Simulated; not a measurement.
# V_O in SiO2 (P3_121), charge 0

Aim: the structure, spin and electronic states of V_O in SiO2 (P3_121) with charge 0. The model is a cell of 432 host atoms with 1 O taken out.

Method: plane-wave PAW DFT, PBEsol; relaxation and single points of a defect supercell.

## Step 1: Set-up

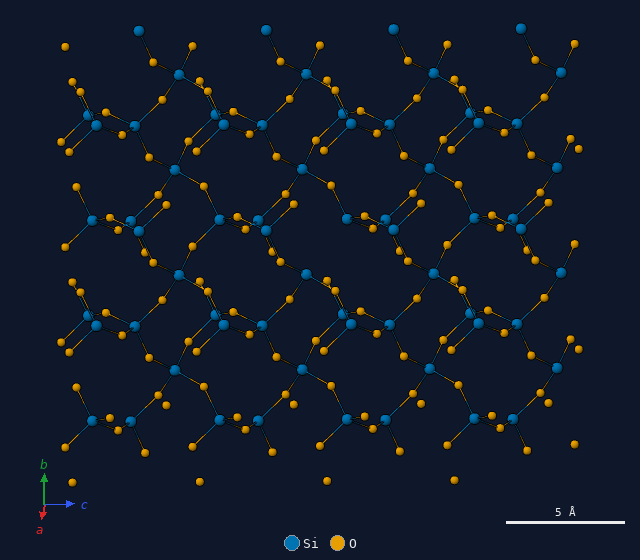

Start, viewed in part; silicon blue, oxygen orange. Drawn is a slice 7 Å thick, seen along the normal of the bc plane. Bonds to atoms that aren't drawn are left out.

The cell holds 431 atoms: 144 Si and 287 O. Cell: a = 17.142 Å, b = 17.142 Å, c = 21.765 Å, α = 90.0°, β = 90.0°, γ = 120.0°. It derives from SiO2 (space group P3_121). Nearest the centre at fractional (0.407, 0.520, 0.530): Si57 at 1.62 Å, Si171 at 1.62 Å, O54 at 2.63 Å, O74 at 2.64 Å, O182 at 2.64 Å, O185 at 2.65 Å, O38 at 2.67 Å, O178 at 2.67 Å.

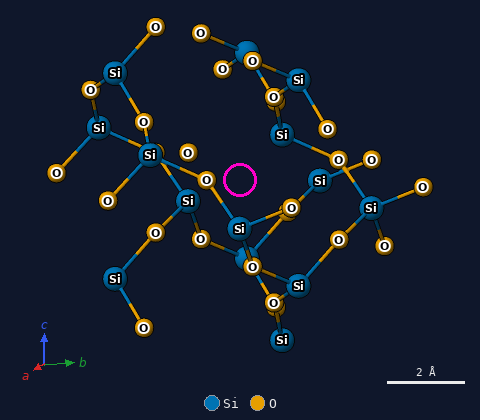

The atoms within 5 Å of the centre. A ring marks the centre wherever it is empty. Bonds to atoms that aren't drawn are left out.

The host's dielectric constants go in as inputs: (2.49, 2.49, 2.52) for the electrons alone, (4.63, 4.63, 4.85) with the ions, computed on the host (DFPT, PBEsol).

The cell's shortest repeat is 17.1 Å.

## Step 2: Geometry, PBEsol

Each atom starts 0.04 Å or so off its site in a random direction. Forces are taken at the zone centre alone.

File q0.relax/input.yaml:

```yaml
crystal:
  lattice:
    - [7.4226206, 4.285452, 0.0]
    - [-7.4226206, 4.285452, 0.0]
    - [0.0, 0.0, 5.44132167]
  atoms:
    - { symbol: Si, position: [0.01981, 0.509905, 0.0] }
    - { symbol: Si, position: [0.353143, 0.176572, 0.0] }
    - { symbol: Si, position: [0.686477, 0.843238, 0.0] }
    - { symbol: Si, position: [0.156762, 0.313523, 0.666667] }
    - { symbol: Si, position: [0.490095, 0.98019, 0.666667] }
    - { symbol: Si, position: [0.823428, 0.646857, 0.666667] }
    - { symbol: Si, position: [0.156762, 0.843238, 0.333333] }
    - { symbol: Si, position: [0.490095, 0.509905, 0.333333] }
    - { symbol: Si, position: [0.823428, 0.176572, 0.333333] }
    - { symbol: O, position: [0.226523, 0.185964, 0.785389] }
    - { symbol: O, position: [0.559856, 0.852631, 0.785389] }
    - { symbol: O, position: [0.89319, 0.519297, 0.785389] }
    - { symbol: O, position: [0.147369, 0.707226, 0.118722] }
    - { symbol: O, position: [0.480703, 0.373892, 0.118722] }
    - { symbol: O, position: [0.814036, 0.040559, 0.118722] }
    - { symbol: O, position: [0.292774, 0.440144, 0.452055] }
    - { symbol: O, position: [0.626108, 0.10681, 0.452055] }
    - { symbol: O, position: [0.959441, 0.773477, 0.452055] }
    - { symbol: O, position: [0.226523, 0.040559, 0.214611] }
    - { symbol: O, position: [0.559856, 0.707226, 0.214611] }
    - { symbol: O, position: [0.89319, 0.373892, 0.214611] }
    - { symbol: O, position: [0.292774, 0.852631, 0.547945] }
    - { symbol: O, position: [0.626108, 0.519297, 0.547945] }
    - { symbol: O, position: [0.959441, 0.185964, 0.547945] }
    - { symbol: O, position: [0.147369, 0.440144, 0.881278] }
    - { symbol: O, position: [0.480703, 0.10681, 0.881278] }
    - { symbol: O, position: [0.814036, 0.773477, 0.881278] }
  supercell: [2, 2, 4]
  defects: [{ vacancy: 176 }]
basis:
  ecutwfc: 420
  xc_grid: 2
hamiltonian:
  xc: pbesol
  pseudopotentials: { kind: paw, paw: { folder: soft_1 }, xc_functional: pbe }
kpoints:
  mp_grid: { grid: [1, 1, 1] }
scf:
  occupations: { method: fixed }
  max_iter: 80
output:
  forces: true
  charged_corrections:
    epsilon: [2.49, 2.49, 2.52]
    static_epsilon: [4.63, 4.63, 4.85]
    defect_position: [0.407018, 0.52028, 0.52968]
relax:
  f_tol: 0.02
  max_steps: 60
  random_displacement: { amplitude: 0.04, seed: 7541 }
checkpoint:
  write: "../q0.relax.run"
  compress: false
  write_wavefunctions: true
  write_every: 100000
```

Run with:

```
dft run input.yaml --threads 32 --pin off --max-ram 84787MiB --backend cuda --events-out ev --progress --plain --runs-dir out --max-vram 78GiB
```

Numbers of over 12 decimals in the logs are rounded to 6 here.

The log of the run:

```text
[... repeated set-up lines and file paths are left out, and long positions are rounded to six places ...]
Engine: dft, aarch64-unknown-linux-gnu
Pseudopotentials: kind: paw
Pseudopotential: Si, paw, valence charge 4, recommended cutoff 420 eV (normal), soft_1/Si.paw
Pseudopotential: O, paw, valence charge 6, recommended cutoff 420 eV (normal), soft_1/O.paw
Functional definition: PBEsol
  exchange = pbesol_x
  correlation = pbesol_c
[...]
Crystal: 431 atoms, lattice volume = 5538.706 Å³
Basis set: ecut = 420 eV, 108265 PW (Γ), exchange–correlation on 240×240×300 points (8 copies of the dense FFT grid, shifted against one another)
Bands: 1580, of which v1, the nominal top of the filled ones, is band 1149 counted from 1 (1148 counted from 0)
Symmetry: 1 space group operations
k-points: 1
Non-local potential: Si, projectors of the file, l = 0: 2, l = 1: 2, l = 2: 1
Non-local potential: O, projectors of the file, l = 0: 2, l = 1: 2, l = 2: 1
PAW form: soft (Blöchl's): semilocal exchange-correlation on the pseudo side does not see the compensation charge
PAW frozen core: Si, regenerated for the run's functional, and the local potential with it (the file was generated under x = pbe(κ = 0.804, μ = 0.219515), c = pbe(β = 0.066725))
PAW frozen core: O, regenerated for the run's functional, and the local potential with it (the file was generated under x = pbe(κ = 0.804, μ = 0.219515), c = pbe(β = 0.066725))
PAW one-centre angular grid: Si, 110 points (default); XC on 64 Gauss nodes
PAW one-centre angular grid: O, 110 points (default); XC on 64 Gauss nodes
Initial density: superposition of atomic densities (chi_scale 0.1, normalization cell, long waves kept (reshape's long-wave potential 0.14 eV rms))
Initial wavefunctions: pseudopotential atomic-orbital guess
[...]
Functional: x = pbesol(κ = 0.804, μ = 0.123457), c = pbesol(β = 0.046)
SCF iter   1: F=—  HF=-251147.433893 eV  |Δ(HF+E_count)|=         —  Δρ=1.22e-1  dr2=7.49e2  Hψ=5009
preconditioner: auto → Resta (q_TF=auto, 2.356 Å⁻¹)  ε∞=2.8  [insulator: Δε(μ)=3.793 eV  Ē_g=17.865 eV  n_scr=1228 (ndim 8)  ℏωp=23.9 eV  f_vac=0.005  ε∞_Penn≈2.8]
SCF iter   2: F=—  HF=-250944.271678 eV  |Δ(HF+E_count)|=    2.03e2  Δρ=4.27e-2  dr2=4.25e1  Hψ=3606
[...]
SCF iter   9: F=-250938.844263 eV  HF=-250938.844252 eV  |Δ(HF+E_count)|=   3.13e-6  Δρ=1.05e-5  dr2=4.74e-6  Hψ=6171
SCF 1 converged in 9 iterations: F = -250938.844263 eV  dr2 = 4.74e-6
  greatest PAW one-centre occupation: 0.863 electrons in one spin orbital (limit 2), on the O atom at site 430 (counted from 0), in its partial waves of l = 0
relax step   1: F+E_penalty+E_count = -250938.84426291 eV  Δ(F+E_penalty+E_count) = +0.000e0 eV  max|allowed force component| = 3.545e0 eV/Å  Δτ_max = 0.0000 Å  (9 SCF iters, dr2 threshold 1.00e-5 eV, accepted)
[... the SCF cycles and remarks between the steps are left out from here to the last step ...]
relax step   2: F+E_penalty+E_count = -250945.57850175 eV  Δ(F+E_penalty+E_count) = -6.734e0 eV  max|allowed force component| = 2.152e0 eV/Å  Δτ_max = 0.1988 Å  (7 SCF iters, dr2 threshold 1.00e-4 eV, accepted)
relax step   3: F+E_penalty+E_count = -250950.31789658 eV  Δ(F+E_penalty+E_count) = -4.739e0 eV  max|allowed force component| = 8.032e-1 eV/Å  Δτ_max = 0.2000 Å  (7 SCF iters, dr2 threshold 1.00e-4 eV, accepted)
relax step   4: F+E_penalty+E_count = -250950.43096366 eV  Δ(F+E_penalty+E_count) = -1.131e-1 eV  max|allowed force component| = 3.908e-1 eV/Å  Δτ_max = 0.0991 Å  (5 SCF iters, dr2 threshold 8.99e-5 eV, accepted)
relax step   5: F+E_penalty+E_count = -250950.45981416 eV  Δ(F+E_penalty+E_count) = -2.885e-2 eV  max|allowed force component| = 1.423e-1 eV/Å  Δτ_max = 0.0195 Å  (4 SCF iters, dr2 threshold 2.13e-5 eV, accepted)
relax step   6: F+E_penalty+E_count = -250950.51274904 eV  Δ(F+E_penalty+E_count) = -5.293e-2 eV  max|allowed force component| = 1.309e-1 eV/Å  Δτ_max = 0.1369 Å  (7 SCF iters, dr2 threshold 2.69e-6 eV, accepted)
relax step   7: F+E_penalty+E_count = -250950.51575948 eV  Δ(F+E_penalty+E_count) = -3.010e-3 eV  max|allowed force component| = 3.954e-2 eV/Å  Δτ_max = 0.0214 Å  (5 SCF iters, dr2 threshold 2.27e-6 eV, accepted)
[...]
SCF iter   1: F=—  HF=-250950.516154 eV  |Δ(HF+E_count)|=         —  Δρ=1.97e-4  dr2=1.66e-3  Hψ=3571
[...]
SCF iter   2: F=—  HF=-250950.515722 eV  |Δ(HF+E_count)|=   4.32e-4  Δρ=1.01e-4  dr2=4.23e-4  Hψ=2454
SCF iter   3: F=—  HF=-250950.515602 eV  |Δ(HF+E_count)|=   1.20e-4  Δρ=1.94e-5  dr2=1.37e-5  Hψ=2821
SCF iter   4: F=—  HF=-250950.516084 eV  |Δ(HF+E_count)|=   4.81e-4  Δρ=8.73e-6  dr2=2.95e-6  Hψ=2877
SCF iter   5: F=—  HF=-250950.516083 eV  |Δ(HF+E_count)|=   1.19e-7  Δρ=2.86e-6  dr2=3.60e-7  Hψ=2217
SCF iter   6: F=-250950.516084 eV  HF=-250950.516084 eV  |Δ(HF+E_count)|=   9.42e-8  Δρ=1.24e-6  dr2=6.37e-8  Hψ=5323
SCF 8 converged in 6 iterations: F = -250950.516084 eV  dr2 = 6.37e-8
relax step   8: F+E_penalty+E_count = -250950.51608354 eV  Δ(F+E_penalty+E_count) = -3.241e-4 eV  max|allowed force component| = 8.681e-3 eV/Å  Δτ_max = 0.0104 Å  (6 SCF iters, accepted)
[...]
NSCF: frozen V_eff on 1 k-points
the band table was solved once a step of the walk had ended and its energy, with any forces and stress, was formed, with the checks that follow a solve (9434 applications of the Hamiltonian). They found nothing against the state; [...]
SCF converged after 6 iterations
Free energy (F): -250950.516084 eV
Harris-Foulkes:  -250950.516084 eV  (|F-HF|=2.98e-8)
Internal energy: -250950.516084 eV  (E = F + TS)
E sigma→0 (E₀):  -250950.516084 eV
Fermi energy:    2.730926 eV
--- Per-component energies (eV) ---
  E_band       = -10394.820765
  E_kinetic    = 55576.499779
  E_local      = -140845.645425  (includes V_loc(G=0)·N_el)
  E_nonlocal   = 18308.382454
  E_hartree    = 51371.382780
  E_xc         = -28482.609443
  E_vxc        = -33102.418855  (∫ρ·V_xc dr)
  E_paw        = -117054.620028  (= ΣΔE_a)
  E_vpaw       = -13074.644198  (= ΣTr[D̂ρ^β])
  E_aug_tail   = 0.239854  (compensation charges beyond the density's cutoff)
  E_ewald      = -89838.818427
  E_core_change = 14.672373  (= ΣΔE_core)
  E_smearing   = -0.000000  (= −TS)
  E_closure    = -0.000000  (closes the sum)
  Σ components = -250950.516084   (vs F -250950.516084, Δ=0.00e0)
--- Forces (eV/Å), atoms counted from 1 ---
  atom   1  Si    -0.00002043    -0.00002110    -0.00104970
  atom   2  Si    -0.00000630     0.00010430    -0.00117366
  [... 4 atoms left out ...]
  [... 425 more lines of this table ...]
  max |Σ_I F_I| component: 1.46e-5 eV/Å
--- Band table (eV) ---
  k-point 0: bands = ["-17.0108", "-16.8947", "-16.8883", "-16.7896", "-16.7849", "-16.7815", "-16.7803", "-16.7768", "-16.7705", [... rest cut ...]
--- Relaxed structure (8 steps of the walk, 8 accepted, 0 SCFs on fresh bases) ---
  F+E_penalty+E_count = -250950.51608354 eV   max|allowed force component| = 8.681e-3 eV/Å
  atoms:
    - { symbol: Si, position: [0.010375, 0.255309, -0.000114] }
    - { symbol: Si, position: [0.176296, 0.088722, 0.000143] }
    [... 4 atoms left out ...]
  [... 425 more lines of this table ...]
```

It took 24 s on 1 × NVIDIA GB200 with 32 threads of Arm Neoverse V2, shared host; peak memory 5.1 GiB.

The steps of the relaxation:

```csv
step,energy less that of the first step (eV),largest force component (eV/Å)
1,0.0000,3.5447
2,-6.7342,2.1515
3,-11.4736,0.8032
4,-11.5867,0.3908
5,-11.6156,0.1423
6,-11.6685,0.1309
7,-11.6715,0.0395
8,-11.6718,0.0087
```

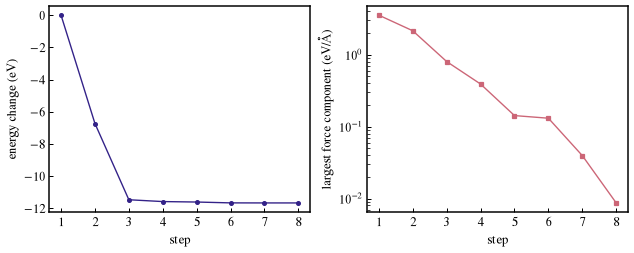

Energy and largest force along the relaxation.

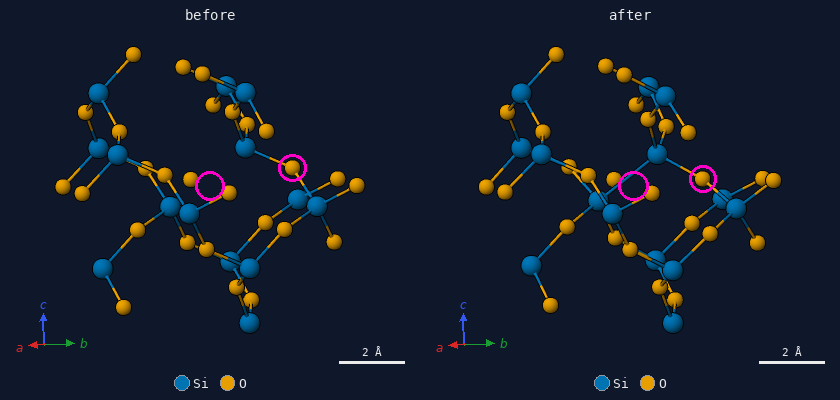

Before and after: the atoms that start within 5 Å of the centre. O182, which moves most, is ringed if it is among them. A ring with no atom in it marks the empty centre. Bonds to atoms that aren't drawn are left out.

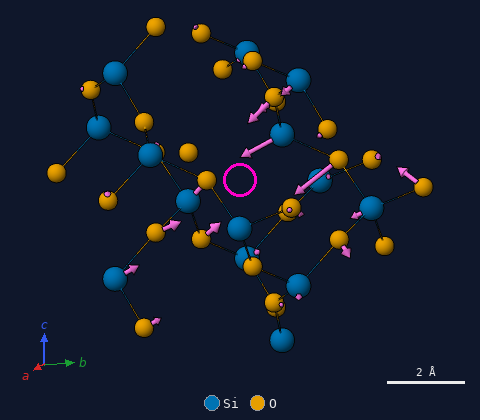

Displacements in the relaxation from the typed sites near the centre, exaggerated, the mean shift taken out; the longest in the cell stands for 0.54 Å. A ring marks the centre wherever it is empty. Bonds to atoms that aren't drawn are left out.

The atoms that moved most (Å, from the sites as typed, ahead of the random displacement, the mean shift of all atoms taken out):

```csv
atom,dx,dy,dz,length
O182,0.314,-0.283,-0.333,0.538
Si171,0.260,-0.253,-0.198,0.413
O185,0.219,-0.111,-0.224,0.332
O390,0.082,-0.236,0.160,0.297
Si57,-0.081,0.155,0.190,0.258
O402,-0.014,-0.199,-0.134,0.240
O54,-0.104,0.190,0.101,0.239
O38,-0.063,0.163,0.149,0.230
```

The largest force component ends at 0.0087 eV/Å, within the tolerance of 0.02 eV/Å. The energy fell by 11.67 eV, counted from the randomly displaced start.

Neighbours of the ideal centre at the end:

```csv
atom,distance (Å)
Si171,1.238
Si57,1.390
O182,2.169
O185,2.405
O54,2.423
O38,2.466
O178,2.550
O74,2.629
```

Among the atoms that came to bonding distance: Si57–Si171 2.42 Å (from 3.08).

[end of part 1 of 2]

[Logs are printed without paths, hosts, clocks, repeated set-up lines and the standing remarks that a program may print on its own settings, such as how far it seeks lower states.]

[Hosts, paths, dates, database ids (printed as entryN), source tags and the programs' standing remarks are cut or masked in the printed files.]

[A defect's name tells the site on which it was built; relaxed atoms can leave that site.]

[For some hosts the program warned that the k-mesh of the response run may be too coarse for force constants and the static dielectric constant; such warnings are not shown here.]
